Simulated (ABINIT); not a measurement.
# Mg: a phonon dispersion with imaginary modes

Mg (space group Im3̄m, No. 229), a = 3.510 Å. The phonons were computed with LDA in ABINIT by linear response on a 4 × 4 × 4 mesh of wavevectors (a plane-wave cutoff of 1034 eV and 12 × 12 × 12 k-points), at the computed lattice constants.

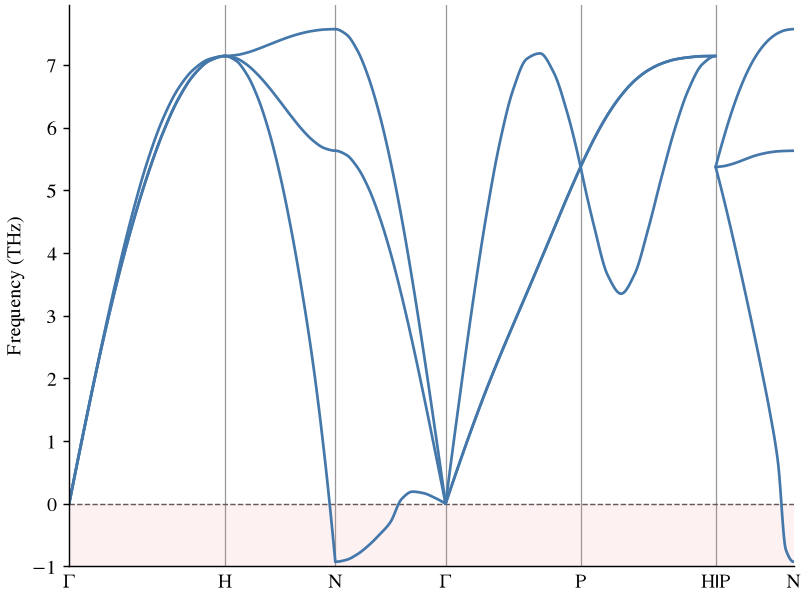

Imaginary frequencies are drawn below zero, as usual. One branch dips below zero; the softest mode has 0.93i THz, at N. A static lattice of this kind isn't a minimum of the energy with LDA: displacing the atoms along the softest mode lowers it. Vibrations at finite temperature, which this calculation leaves out, can still hold such a structure together.

Mg normally takes another structure (P6₃/mmc).

Measured cost of this study's runs, whether or not they are used above (ABINIT, LDA, Mg, 1 atom, k-mesh 12×12×12, cutoff 38 Ha), on shared hosts:

| run | q-mesh | hardware | wall time |
| --- | --- | --- | --- |
| single point | – | 4 MPI ranks of Arm Neoverse V1 | 6.7 s |
| phonons by linear response | 4×4×4 | 4 MPI ranks of Arm Neoverse V1 | 16 min |
| phonon dispersion | 4×4×4 | 1 thread of Arm Neoverse V1 | 0.51 s |

Each time is that of one step. Some steps read the files of earlier runs, which need not all be listed here.
